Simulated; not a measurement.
# LuHfAlO2: what a guessed cell relaxes into, part 2 of 3

The task: take a trial cell of LuHfAlO2 to zero force and stress.

DFT PBE, scalar-relativistic, plane waves, PAW. Earlier steps stand in the parts before.

## Step 3: Rough relaxation on the coarse mesh

The input, input.yaml:

```yaml
crystal:
  lattice:
    - [4.04353307, 0.0, 0.0]
    - [0.0, 4.04353307, 0.0]
    - [0.0, 0.0, 4.05235531]
  atoms:
    - { symbol: Lu, position: [0.0, 0.0, 0.0] }
    - { symbol: Hf, position: [0.5, 0.5, 0.0] }
    - { symbol: Al, position: [0.5, 0.5, 0.5] }
    - { symbol: O, position: [0.5, 0.0, 0.5] }
    - { symbol: O, position: [0.0, 0.5, 0.5] }
basis:
  ecutwfc: 420
kpoints:
  mp_grid: { grid: [4, 4, 4] }
hamiltonian:
  xc: pbe
scf:
  occupations: { method: gaussian, width: 0.1 }
  lower_state_search: "off"
output:
  forces: true
  stress: true
  eigenvalues: true
relax:
  adjacent_minimum: "off"
  f_tol: 0.04
  max_steps: 70
  cell: { stress_tol: 0.4 }
```

Command:

```bash
$ dft run input.yaml --threads 1 --pin off --max-ram 2048MiB --backend cpu --events-out ev --progress --plain --runs-dir out
```

What it wrote:

```text
Warning: RAYON_NUM_THREADS=1 ignored (pool sized by the plan → 1); use --threads N
Engine: dft, aarch64-unknown-linux-gnu
Pseudopotentials: kind: paw
Pseudopotential: Lu, paw, valence charge 25, recommended cutoff 420 eV (normal), Lu.paw
Pseudopotential: Hf, paw, valence charge 26, recommended cutoff 420 eV (normal), Hf.paw
Pseudopotential: Al, paw, valence charge 3, recommended cutoff 420 eV (normal), Al.paw
Pseudopotential: O, paw, valence charge 6, recommended cutoff 420 eV (normal), O.paw
Functional definition: PBE
  parameter kappa = 0.804
  parameter beta = 0.06672455060314922
  exchange = pbe_x(kappa = kappa, mu = beta*pi^2/3)
  correlation = pbe_c(beta = beta)
Crystal: 5 atoms, lattice volume = 66.257 Å³
Basis set: ecut = 420 eV, 1309 PW (Γ), exchange–correlation on 60×60×60 points (8 copies of the dense FFT grid, shifted against one another)
Bands: 40, of which v1, the nominal top of the filled ones, is band 33 counted from 1 (32 counted from 0)
Symmetry: 16 space group operations
Space group: P4/mmm (ITA 123), of the structure as read, at distance tolerance 4.0e-5 Å
k-points: 18 of 64
Non-local potential: Lu, projectors of the file, l = 0: 3, l = 1: 2, l = 2: 2, l = 3: 3
Non-local potential: Hf, projectors of the file, l = 0: 3, l = 1: 2, l = 2: 2, l = 3: 3
Non-local potential: Al, projectors of the file, l = 0: 2, l = 1: 2, l = 2: 1
Non-local potential: O, projectors of the file, l = 0: 2, l = 1: 2, l = 2: 1
PAW form: soft (Blöchl's): semilocal exchange-correlation on the pseudo side does not see the compensation charge
PAW one-centre angular grid: Lu, 590 points (default); XC on 64 Gauss nodes
PAW one-centre angular grid: Hf, 590 points (default); XC on 64 Gauss nodes
PAW one-centre angular grid: Al, 110 points (default); XC on 64 Gauss nodes
PAW one-centre angular grid: O, 110 points (default); XC on 64 Gauss nodes
Initial density: superposition of atomic densities (neutral atoms: chi_scale 0, normalization atom), corrected by the library's trained network
Initial wavefunctions: pseudopotential atomic-orbital guess
Functional: x = pbe(κ = 0.804, μ = 0.2195149727645171), c = pbe(β = 0.06672455060314922)
SCF iter   1: F=—  HF=-32117.639815 eV  |F-HF|=—  |Δ(HF+E_count)|=         —  Δρ=1.23e-2  dr2=1.05e-1  ethr=1.77e-3  ⟨swp⟩=6.2  Hψ=3086  notcnv=0  defer=1
preconditioner: auto → LDOS  [insulator: Δε(μ)=0.225 eV  Ē_g=14.402 eV  σ=0.100 eV  W_gap=0.54  n_scr=26 (ndim 8)  ℏωp=35.9 eV  f_vac=0.012  D(μ)=2.68/eV (n_scr^D=26)  ε∞_Penn≈7.2  β→1.0]
SCF iter   2: F=—  HF=-32117.601866 eV  |F-HF|=—  |Δ(HF+E_count)|=   3.79e-2  Δρ=4.31e-3  dr2=8.55e-3  ethr=1.58e-4  ⟨swp⟩=2.7  Hψ=1588  notcnv=0  defer=25
SCF iter   3: F=—  HF=-32117.600986 eV  |F-HF|=—  |Δ(HF+E_count)|=   8.80e-4  Δρ=1.80e-3  dr2=2.71e-3  ethr=1.30e-5  ⟨swp⟩=2.2  Hψ=1290  notcnv=0  defer=25
SCF iter   4: F=—  HF=-32117.600514 eV  |F-HF|=—  |Δ(HF+E_count)|=   4.72e-4  Δρ=8.86e-4  dr2=3.91e-4  ethr=4.10e-6  ⟨swp⟩=2.7  Hψ=1314  notcnv=0  defer=25
SCF iter   5: F=—  HF=-32117.600196 eV  |F-HF|=—  |Δ(HF+E_count)|=   3.18e-4  Δρ=3.50e-4  dr2=1.28e-4  ethr=5.93e-7  ⟨swp⟩=3.0  Hψ=1436  notcnv=0  defer=25
SCF iter   6: F=—  HF=-32117.600174 eV  |F-HF|=—  |Δ(HF+E_count)|=   2.24e-5  Δρ=1.86e-4  dr2=2.39e-5  ethr=1.94e-7  ⟨swp⟩=2.1  Hψ=1256  notcnv=0  defer=25
SCF iter   7: F=—  HF=-32117.600181 eV  |F-HF|=—  |Δ(HF+E_count)|=   7.49e-6  Δρ=8.23e-5  dr2=5.85e-6  ethr=3.62e-8  ⟨swp⟩=2.9  Hψ=1646  notcnv=0  defer=24
SCF iter   8: F=—  HF=-32117.600180 eV  |F-HF|=—  |Δ(HF+E_count)|=   8.50e-7  Δρ=4.06e-5  dr2=1.51e-6  ethr=8.87e-9  ⟨swp⟩=2.0  Hψ=1039  notcnv=0  defer=24
SCF iter   9: F=-32117.600180 eV  HF=-32117.600180 eV  |F-HF|=1.06e-7  |Δ(HF+E_count)|=   6.03e-8  Δρ=1.12e-5  dr2=8.62e-8  ethr=1.52e-10  ⟨swp⟩=10.8  Hψ=4786  notcnv=0
SCF 1 converged in 9 iterations: F = -32117.600180 eV  dr2 = 8.62e-8
relax step   1: F+E_penalty+E_count = -32117.60018027 eV  Δ(F+E_penalty+E_count) = +0.000e0 eV  max|allowed force component| = 7.857e-29 eV/Å  Δτ_max = 0.0000 Å  P = +36.667 GPa  Ω = 66.257 Å³  (9 SCF iters, dr2 threshold 1.00e-7 eV, accepted)
Crystal: 5 atoms, lattice volume = 69.443 Å³
Basis set: ecut = 420 eV, 1367 PW (Γ), exchange–correlation on 60×60×60 points (8 copies of the dense FFT grid, shifted against one another)
Initial density: handed on by an earlier stage of this run
Initial wavefunctions: those handed on with the density
iter 1 solved again at ethr=6.34e-4 eV; its pass at ethr=3.10e-3 eV (dr2=4.18e-1 eV) is discarded
SCF iter   1: F=—  HF=-32119.547474 eV  |F-HF|=—  |Δ(HF+E_count)|=         —  Δρ=1.93e-2  dr2=4.18e-1  ethr=6.34e-4  ⟨swp⟩=2.0  Hψ=4727  notcnv=0
preconditioner: auto → LDOS  [metal: Δε(μ)=0.078 eV  Ē_g=14.229 eV  σ=0.100 eV  W_gap=0.41  n_scr=26 (ndim 8)  ℏωp=35.1 eV  f_vac=0.016  D(μ)=3.68/eV (n_scr^D=28)  β→1.0]
SCF iter   2: F=—  HF=-32119.448387 eV  |F-HF|=—  |Δ(HF+E_count)|=   9.91e-2  Δρ=5.60e-3  dr2=2.59e-2  ethr=6.34e-4  ⟨swp⟩=2.7  Hψ=1114  notcnv=0
SCF iter   3: F=—  HF=-32119.450294 eV  |F-HF|=—  |Δ(HF+E_count)|=   1.91e-3  Δρ=2.52e-3  dr2=3.97e-3  ethr=3.93e-5  ⟨swp⟩=2.7  Hψ=1564  notcnv=0  defer=5
SCF iter   4: F=—  HF=-32119.452442 eV  |F-HF|=—  |Δ(HF+E_count)|=   2.15e-3  Δρ=2.94e-3  dr2=5.14e-3  ethr=6.01e-6  ⟨swp⟩=3.4  Hψ=1796  notcnv=0  defer=5
SCF iter   5: F=—  HF=-32119.447698 eV  |F-HF|=—  |Δ(HF+E_count)|=   4.74e-3  Δρ=6.80e-4  dr2=3.63e-4  ethr=6.01e-6  ⟨swp⟩=3.0  Hψ=1783  notcnv=0
SCF iter   6: F=—  HF=-32119.447526 eV  |F-HF|=—  |Δ(HF+E_count)|=   1.72e-4  Δρ=2.59e-4  dr2=6.26e-5  ethr=5.50e-7  ⟨swp⟩=3.0  Hψ=1754  notcnv=0
SCF iter   7: F=—  HF=-32119.447558 eV  |F-HF|=—  |Δ(HF+E_count)|=   3.22e-5  Δρ=8.06e-5  dr2=2.69e-6  ethr=9.49e-8  ⟨swp⟩=2.5  Hψ=1351  notcnv=0
SCF iter   8: F=-32119.447559 eV  HF=-32119.447559 eV  |F-HF|=8.52e-8  |Δ(HF+E_count)|=   8.73e-7  Δρ=2.26e-5  dr2=2.69e-7  ethr=7.58e-10  ⟨swp⟩=12.8  Hψ=4991  notcnv=0
SCF 2 converged in 8 iterations: F = -32119.447559 eV  dr2 = 2.69e-7
relax step   2: F+E_penalty+E_count = -32119.44755878 eV  Δ(F+E_penalty+E_count) = -1.847e0 eV  max|allowed force component| = 1.172e-28 eV/Å  Δτ_max = 0.0000 Å  P = +24.538 GPa  Ω = 69.443 Å³  energy of the carried Pulay correction = -8.199e-3 eV  (8 SCF iters, dr2 threshold 5.00e-7 eV, accepted)
Crystal: 5 atoms, lattice volume = 72.446 Å³
Basis set: ecut = 420 eV, 1407 PW (Γ), exchange–correlation on 60×60×60 points (8 copies of the dense FFT grid, shifted against one another)
iter 1 solved again at ethr=6.16e-4 eV; its pass at ethr=3.10e-3 eV (dr2=4.07e-1 eV) is discarded
SCF iter   1: F=—  HF=-32120.785355 eV  |F-HF|=—  |Δ(HF+E_count)|=         —  Δρ=1.89e-2  dr2=4.06e-1  ethr=6.16e-4  ⟨swp⟩=2.1  Hψ=5174  notcnv=0
preconditioner: auto → LDOS  [metal: Δε(μ)=0.035 eV  Ē_g=14.082 eV  σ=0.100 eV  W_gap=0.19  n_scr=26 (ndim 8)  ℏωp=34.4 eV  f_vac=0.021  D(μ)=5.12/eV (n_scr^D=56)  β→1.0]
SCF iter   2: F=—  HF=-32120.705819 eV  |F-HF|=—  |Δ(HF+E_count)|=   7.95e-2  Δρ=8.84e-3  dr2=4.87e-2  ethr=6.15e-4  ⟨swp⟩=3.3  Hψ=1161  notcnv=0
SCF iter   3: F=—  HF=-32120.699310 eV  |F-HF|=—  |Δ(HF+E_count)|=   6.51e-3  Δρ=2.67e-3  dr2=6.87e-3  ethr=7.37e-5  ⟨swp⟩=2.4  Hψ=1327  notcnv=0  defer=15
SCF iter   4: F=—  HF=-32120.700484 eV  |F-HF|=—  |Δ(HF+E_count)|=   1.17e-3  Δρ=1.99e-3  dr2=3.99e-3  ethr=1.04e-5  ⟨swp⟩=3.2  Hψ=1694  notcnv=0  defer=16
SCF iter   5: F=—  HF=-32120.698502 eV  |F-HF|=—  |Δ(HF+E_count)|=   1.98e-3  Δρ=1.03e-3  dr2=1.15e-3  ethr=6.05e-6  ⟨swp⟩=3.0  Hψ=1471  notcnv=0  defer=16
SCF iter   6: F=—  HF=-32120.698402 eV  |F-HF|=—  |Δ(HF+E_count)|=   1.00e-4  Δρ=5.22e-4  dr2=3.11e-4  ethr=1.74e-6  ⟨swp⟩=2.1  Hψ=1380  notcnv=0  defer=15
SCF iter   7: F=—  HF=-32120.698550 eV  |F-HF|=—  |Δ(HF+E_count)|=   1.48e-4  Δρ=1.61e-4  dr2=1.72e-5  ethr=4.71e-7  ⟨swp⟩=2.8  Hψ=1294  notcnv=0  defer=15
SCF iter   8: F=—  HF=-32120.698552 eV  |F-HF|=—  |Δ(HF+E_count)|=   1.34e-6  Δρ=3.89e-5  dr2=1.30e-6  ethr=2.60e-8  ⟨swp⟩=3.3  Hψ=1684  notcnv=0  defer=15
SCF iter   9: F=—  HF=-32120.698551 eV  |F-HF|=—  |Δ(HF+E_count)|=   3.90e-7  Δρ=1.83e-5  dr2=1.77e-7  ethr=7.58e-10  ⟨swp⟩=13.6  Hψ=5115  notcnv=0
SCF iter  10: F=-32120.698551 eV  HF=-32120.698551 eV  |F-HF|=2.97e-9  |Δ(HF+E_count)|=   1.86e-7  Δρ=5.68e-6  dr2=1.31e-8  ethr=2.69e-10  ⟨swp⟩=6.2  Hψ=3369  notcnv=0
SCF 3 converged in 10 iterations: F = -32120.698551 eV  dr2 = 1.31e-8
relax step   3: F+E_penalty+E_count = -32120.69855095 eV  Δ(F+E_penalty+E_count) = -1.251e0 eV  max|allowed force component| = 2.682e-30 eV/Å  Δτ_max = 0.0000 Å  P = +16.311 GPa  Ω = 72.446 Å³  energy of the carried Pulay correction = -1.559e-2 eV  (10 SCF iters, dr2 threshold 5.00e-7 eV, accepted)
[... from here on, the SCF cycles and remarks between the steps are left out ...]
relax step   4: F+E_penalty+E_count = -32121.49510848 eV  Δ(F+E_penalty+E_count) = -7.966e-1 eV  max|allowed force component| = 1.191e-29 eV/Å  Δτ_max = 0.0000 Å  P = +8.253 GPa  Ω = 76.367 Å³  energy of the carried Pulay correction = -2.476e-2 eV  (10 SCF iters, dr2 threshold 5.00e-7 eV, accepted)
relax step   5: F+E_penalty+E_count = -32121.91143655 eV  Δ(F+E_penalty+E_count) = -4.163e-1 eV  max|allowed force component| = 4.922e-29 eV/Å  Δτ_max = 0.0000 Å  P = +3.000 GPa  Ω = 79.073 Å³  energy of the carried Pulay correction = -3.083e-2 eV  (11 SCF iters, dr2 threshold 5.00e-7 eV, accepted)
relax step   6: F+E_penalty+E_count = -32122.03999992 eV  Δ(F+E_penalty+E_count) = -1.286e-1 eV  max|allowed force component| = 1.810e-29 eV/Å  Δτ_max = 0.0000 Å  P = -0.474 GPa  Ω = 80.743 Å³  energy of the carried Pulay correction = -3.450e-2 eV  (10 SCF iters, dr2 threshold 5.00e-7 eV, accepted)
relax step   7: F+E_penalty+E_count = -32122.04141798 eV  Δ(F+E_penalty+E_count) = -1.418e-3 eV  max|allowed force component| = 1.834e-29 eV/Å  Δτ_max = 0.0000 Å  P = +0.404 GPa  Ω = 80.151 Å³  energy of the carried Pulay correction = -3.324e-2 eV  (7 SCF iters, dr2 threshold 5.00e-7 eV, accepted)
relax step   8: F+E_penalty+E_count = -32122.04121360 eV  Δ(F+E_penalty+E_count) = +2.044e-4 eV  max|allowed force component| = 2.816e-29 eV/Å  Δτ_max = 0.0000 Å  P = +0.001 GPa  Ω = 80.437 Å³  energy of the carried Pulay correction = -3.385e-2 eV  (7 SCF iters, dr2 threshold 5.00e-7 eV, accepted)
relax step   9: F+E_penalty+E_count = -32122.35779088 eV  Δ(F+E_penalty+E_count) = -3.166e-1 eV  max|allowed force component| = 3.885e-29 eV/Å  Δτ_max = 0.0000 Å  P = +3.886 GPa  Ω = 80.437 Å³  stress off target by 8.91e0 GPa  SCF on the basis re-selected at this cell (its energy is not comparable with the rows above)  (10 SCF iters)
relax step  10: F+E_penalty+E_count = -32122.43133479 eV  Δ(F+E_penalty+E_count) = -7.354e-2 eV  max|allowed force component| = 1.053e-29 eV/Å  Δτ_max = 0.0000 Å  P = +1.382 GPa  Ω = 82.764 Å³  energy of the carried Pulay correction = -5.199e-3 eV  (9 SCF iters, dr2 threshold 5.00e-7 eV, accepted)
relax step  11: F+E_penalty+E_count = -32122.42967167 eV  Δ(F+E_penalty+E_count) = +1.663e-3 eV  max|allowed force component| = 3.834e-29 eV/Å  Δτ_max = 0.0000 Å  P = -1.410 GPa  Ω = 86.057 Å³  energy of the carried Pulay correction = -1.481e-2 eV  (10 SCF iters, dr2 threshold 5.00e-7 eV, accepted)
relax step  12: F+E_penalty+E_count = -32122.44546272 eV  Δ(F+E_penalty+E_count) = -1.579e-2 eV  max|allowed force component| = 4.228e-29 eV/Å  Δτ_max = 0.0000 Å  P = -0.016 GPa  Ω = 84.377 Å³  energy of the carried Pulay correction = -9.476e-3 eV  (9 SCF iters, dr2 threshold 5.00e-7 eV, accepted)
iter 1 solved again at ethr=8.67e-7 eV; its pass at ethr=3.10e-3 eV (dr2=5.72e-4 eV) is discarded
SCF iter   1: F=—  HF=-32122.457327 eV  |F-HF|=—  |Δ(HF+E_count)|=         —  Δρ=4.40e-4  dr2=3.04e-5  ethr=8.67e-7  ⟨swp⟩=3.4  Hψ=5060  notcnv=0
preconditioner: auto → LDOS  [metal: Δε(μ)=0.015 eV  Ē_g=13.590 eV  σ=0.100 eV  W_gap=0.09  n_scr=28 (ndim 8)  ℏωp=31.8 eV  f_vac=0.026  D(μ)=5.52/eV (n_scr^D=56)  β→1.0]
SCF iter   2: F=—  HF=-32122.457875 eV  |F-HF|=—  |Δ(HF+E_count)|=   5.48e-4  Δρ=1.80e-4  dr2=2.01e-5  ethr=4.61e-8  ⟨swp⟩=2.7  Hψ=1478  notcnv=0
SCF iter   3: F=—  HF=-32122.457867 eV  |F-HF|=—  |Δ(HF+E_count)|=   7.55e-6  Δρ=5.48e-5  dr2=1.45e-6  ethr=3.04e-8  ⟨swp⟩=2.1  Hψ=1344  notcnv=0
SCF iter   4: F=—  HF=-32122.457871 eV  |F-HF|=—  |Δ(HF+E_count)|=   3.32e-6  Δρ=2.61e-5  dr2=4.82e-7  ethr=2.20e-9  ⟨swp⟩=3.0  Hψ=1686  notcnv=0
SCF iter   5: F=—  HF=-32122.457871 eV  |F-HF|=—  |Δ(HF+E_count)|=   4.69e-8  Δρ=1.15e-5  dr2=1.30e-7  ethr=7.30e-10  ⟨swp⟩=2.1  Hψ=1285  notcnv=0
SCF iter   6: F=—  HF=-32122.457871 eV  |F-HF|=—  |Δ(HF+E_count)|=   1.89e-8  Δρ=4.82e-6  dr2=3.80e-8  ethr=1.97e-10  ⟨swp⟩=2.0  Hψ=1266  notcnv=0
SCF iter   7: F=—  HF=-32122.457871 eV  |F-HF|=—  |Δ(HF+E_count)|=   4.73e-9  Δρ=1.64e-6  dr2=3.66e-9  ethr=5.75e-11  ⟨swp⟩=2.0  Hψ=1020  notcnv=0
SCF iter   8: F=-32122.457871 eV  HF=-32122.457871 eV  |F-HF|=9.46e-11  |Δ(HF+E_count)|=  2.33e-10  Δρ=6.37e-7  dr2=3.18e-10  ethr=4.85e-12  ⟨swp⟩=6.7  Hψ=3610  notcnv=0
SCF 13 converged in 8 iterations: F = -32122.457871 eV  dr2 = 3.18e-10
relax step  13: F+E_penalty+E_count = -32122.45787067 eV  Δ(F+E_penalty+E_count) = -1.241e-2 eV  max|allowed force component| = 8.898e-29 eV/Å  Δτ_max = 0.0000 Å  P = +0.050 GPa  Ω = 84.377 Å³  stress off target by 2.09e-1 GPa  SCF on the basis re-selected at this cell (its energy is not comparable with the rows above)  (8 SCF iters)
basis re-selected at this cell: Δ(F+E_penalty+E_count) = -1.241e-2 eV, ΔP = +0.066 GPa vs the last step (what re-selecting the basis moved, of the pressure what is left beyond the Pulay correction that the steps carried, after the strain that the cell walked since its last selection, with what the two solves' SCF thresholds leave and, on support functions, any second-order correction that the steps lacked; it is no measure of the basis error at this ecutwfc). This SCF's stress stands 2.09e-1 GPa from its target on what of the cell is left free (relax.cell.stress_tol is 4.00e-1 GPa) and its largest allowed force component is 8.90e-29 eV/Å (relax.f_tol is 4.00e-2 eV/Å): within both
SCF converged after 8 iterations
Free energy (F): -32122.457871 eV
Harris-Foulkes:  -32122.457871 eV  (|F-HF|=9.46e-11)
Internal energy: -32122.430283 eV  (E = F + TS)
E sigma→0 (E₀):  -32122.444077 eV
Entropy (-TS):   -0.027587 eV (-5.517 meV/atom)
Fermi energy:    12.164483 eV
--- Per-component energies (eV) ---
  E_band       = -133.080440
  E_kinetic    = 1220.893577
  E_local      = -14773.751624  (includes V_loc(G=0)·N_el)
  E_nonlocal   = -560.727863
  E_hartree    = 6514.228793
  E_xc         = -706.810726
  E_vxc        = -743.239940  (∫ρ·V_xc dr)
  E_paw        = -15086.152676  (= ΣΔE_a)
  E_vpaw       = 1695.284188  (= ΣTr[D̂ρ^β])
  E_aug_tail   = 0.004703  (compensation charges beyond the density's cutoff)
  E_ewald      = -8730.114469
  E_smearing   = -0.027587  (= −TS)
  E_closure    = -0.000000  (closes the sum)
  Σ components = -32122.457871   (vs F -32122.457871, Δ=0.00e0)
--- Forces (eV/Å), atoms counted from 1 ---
  atom   1  Lu     0.00000000     0.00000000     0.00000000
  atom   2  Hf     0.00000000     0.00000000     0.00000000
  atom   3  Al     0.00000000     0.00000000     0.00000000
  atom   4  O     -0.00000000     0.00000000     0.00000000
  atom   5  O     -0.00000000     0.00000000     0.00000000
  max |Σ_I F_I| component: 6.00e-29 eV/Å
--- Stress (GPa, compression-positive) ---
       -0.029621       0.000000       0.000000
        0.000000      -0.029621       0.000000
        0.000000       0.000000       0.209017
  P = ⅓ Tr σ = 0.0499 GPa (0.499 kbar)
--- Band table (eV; the first three rows and the last of 18) ---
  k-point 0: bands = ["-49.6266", "-43.9833", "-18.5128", "-18.4075", "-18.4075", "-14.8134", "-14.5416", "-14.5416", "-5.9673", "-4.7506", "0.3558", "0.3604", "0.3604", "0.3624", "0.3626", "0.4580", "0.4580", "7.1217", "7.1217", "7.1527", "7.1872", "7.1934", "7.2318", "7.2318", "7.3145", "7.3145", "7.3955", "7.8248", "9.7915", "9.9049", "10.3091", "10.7050", "10.7050", "11.1787", "12.6431", "12.6431", "15.1019", "16.0945", "17.6113", "17.6113"]
  k-point 1: bands = ["-49.6265", "-43.9833", "-18.5152", "-18.4075", "-18.4075", "-14.8147", "-14.5415", "-14.5415", "-5.9442", "-4.7492", "0.3565", "0.3608", "0.3608", "0.3619", "0.3623", "0.4580", "0.4580", "6.3618", "7.1123", "7.1123", "7.1686", "7.1923", "7.1933", "7.2174", "7.2174", "7.2644", "7.2644", "9.0676", "9.0886", "10.6730", "10.6730", "10.7039", "10.7676", "11.1852", "13.0204", "13.0204", "14.6083", "15.5793", "17.6916", "17.6916"]
  k-point 2: bands = ["-49.6265", "-43.9833", "-18.5177", "-18.4075", "-18.4075", "-14.8161", "-14.5415", "-14.5415", "-5.9209", "-4.7477", "0.3572", "0.3612", "0.3612", "0.3613", "0.3623", "0.4580", "0.4580", "5.9118", "7.0900", "7.0900", "7.1672", "7.1859", "7.1859", "7.1932", "7.1981", "7.2486", "7.2486", "8.7724", "9.6716", "10.6450", "10.6450", "11.1918", "11.2115", "11.8614", "12.8700", "13.4495", "13.4495", "16.2703", "17.6751", "17.7736"]
  k-point 17: bands = ["-49.6237", "-43.9832", "-18.5047", "-18.4879", "-18.4879", "-14.8122", "-14.5321", "-14.5321", "-5.2578", "-5.2578", "0.3587", "0.3587", "0.3613", "0.3619", "0.3619", "0.4504", "0.4504", "4.9246", "7.1740", "7.1740", "7.1775", "7.1952", "7.2131", "7.2339", "7.2339", "8.2184", "8.9286", "8.9286", "9.4671", "9.8197", "10.8944", "11.4794", "11.4794", "11.5449", "11.8421", "15.2868", "15.4640", "15.7444", "15.7444", "16.1392"]
--- Relaxed structure (11 steps of the walk, 11 accepted, 2 SCFs on fresh bases) ---
  F+E_penalty+E_count = -32122.45787067 eV   max|allowed force component| = 8.898e-29 eV/Å   (the final SCF, on the basis selected at the relaxed cell)
  cell:  # Å, volume = 84.3767 Å³
    - [3.994197063686983, 1.563681684639794e-34, 0.0]
    - [1.563681684639794e-34, 3.994197063686983, 0.0]
    - [0.0, 0.0, 5.2888752005675626]
  atoms:
    - { symbol: Lu, position: [1.744258296602413e-36, 1.0465549779614485e-38, 0.0] }
    - { symbol: Hf, position: [0.5000000000000001, 0.5000000000000001, 0.0] }
    - { symbol: Al, position: [0.5000000000000001, 0.5000000000000001, 0.5000000000000001] }
    - { symbol: O, position: [0.5000000000000001, -1.0581833666054254e-37, 0.5000000000000001] }
    - { symbol: O, position: [1.6977447420263523e-36, 0.5000000000000001, 0.5000000000000001] }
```

It took 59 s on 1 thread of Arm Neoverse V2, shared host; peak memory 0.41 GiB.

The steps of the relaxation:

```csv
step,E - E(step 1) (eV/cell),largest force component (eV/Å),pressure (GPa),volume (Å³)
1,0.0000,0.0000,36.67,66.26
2,-1.8474,0.0000,24.54,69.44
3,-3.0984,0.0000,16.31,72.45
4,-3.8949,0.0000,8.25,76.37
5,-4.3113,0.0000,3.00,79.07
6,-4.4398,0.0000,-0.47,80.74
7,-4.4412,0.0000,0.40,80.15
8,-4.4410,0.0000,0.00,80.44
9,-4.7576,0.0000,3.89,80.44
10,-4.8312,0.0000,1.38,82.76
11,-4.8295,0.0000,-1.41,86.06
12,-4.8453,0.0000,-0.02,84.38
13,-4.8577,0.0000,0.05,84.38
```

Step 1 is the start. Steps 9, 13 each repeat the geometry before them on a plane-wave basis chosen anew, so the energy can jump there without any move. The walk judges its steps with a correction for the finite basis (Pulay term) that this column leaves out, so accepted steps can climb here and lower ones be refused.

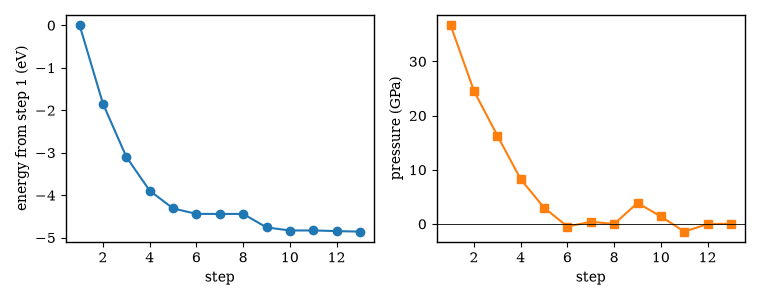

Energy and pressure along the relaxation.

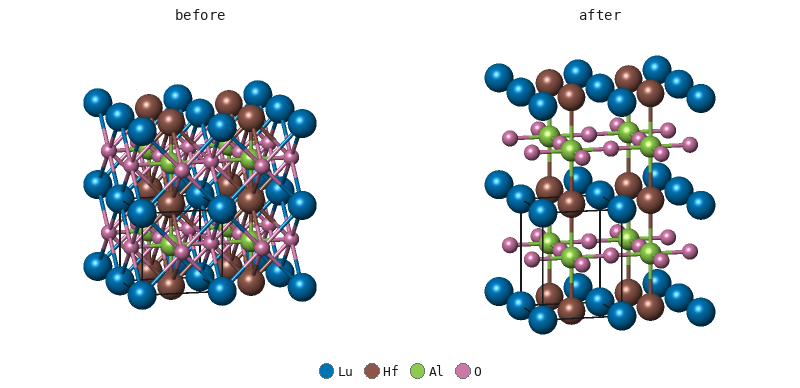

Before and after, at one scale.

|  | before | after | change |
| --- | --- | --- | --- |
| a (Å) | 4.044 | 3.994 | -1.2 % |
| b (Å) | 4.044 | 3.994 | -1.2 % |
| c (Å) | 4.052 | 5.289 | +30.5 % |
| volume (Å³/atom) | 13.25 | 16.88 | +27.3 % |
| shortest distance (Å) | 2.022 | 1.997 | -1.2 % |
| space group (0.01 Å) | P4/mmm | P4/mmm | same |

The run keeps the 16 symmetry operations of the start, so it could not have lowered the symmetry.

[end of part 2 of 3]
